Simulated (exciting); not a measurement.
# The Br K absorption edge of CdBr₂, electron and core hole interacting

CdBr₂ in the trigonal space group R3̄m, a = 3.950 Å and c = 18.670 Å. The absorbing Br atom has three Cd at 2.76 Å as nearest neighbours. The all-electron program exciting solved the Bethe–Salpeter equation for the Br K edge on LDA bands, with 30 empty bands on 3 × 3 × 3 k-points and a Lorentzian half width of 1.26 eV. One curve leaves out the interaction between the excited electron and the core hole.

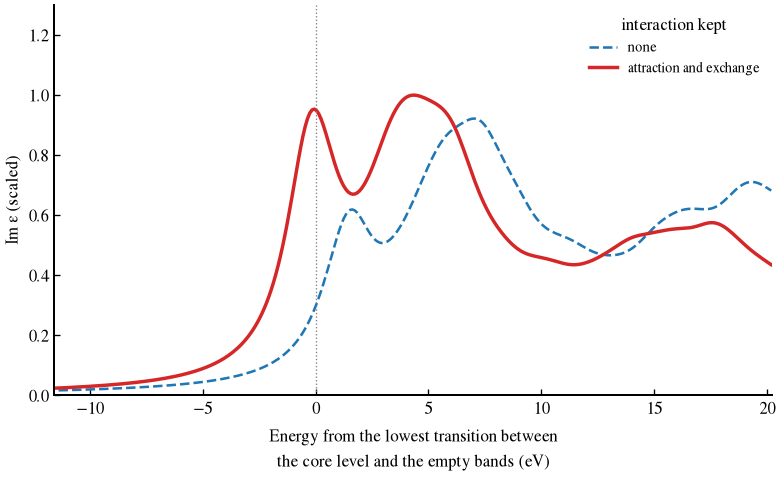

In the range drawn the curve without any interaction is highest at 7.0 eV, the one with the full interaction at −0.1 and 4.3 eV. Of the absorption drawn, the part below 3 eV rises from 17 to 30 %: the attraction between the electron and the hole moves weight down. The first bright line lies 0.4 eV below the plot's zero: there the electron is bound to the core hole, though the broadening merges the line with its neighbours. On 27 k-points such energies aren't converged. With 27 k-points the small features at higher energy aren't all real.

Values given without a source come from calculations.

Measured cost of this study's runs, whether or not they are used above (exciting, LDA, LAPW, CdBr2, 3 atoms, k-mesh 3×3×3), on shared hosts:

| run | empty bands | hardware | runs | wall time |
| --- | --- | --- | --- | --- |
| SCF | – | 2 MPI ranks of Arm Neoverse V1 | 2 | 27 to 28 s each |
| core-level BSE | 30 | 2 MPI ranks of Arm Neoverse V1 | 1 | 23 min |
| independent-particle core spectrum, from stored matrix elements | 30 | 2 threads of Arm Neoverse V1 | 1 | 3 s |

Each time is that of one step. Some steps read the files of earlier runs, which need not all be listed here.
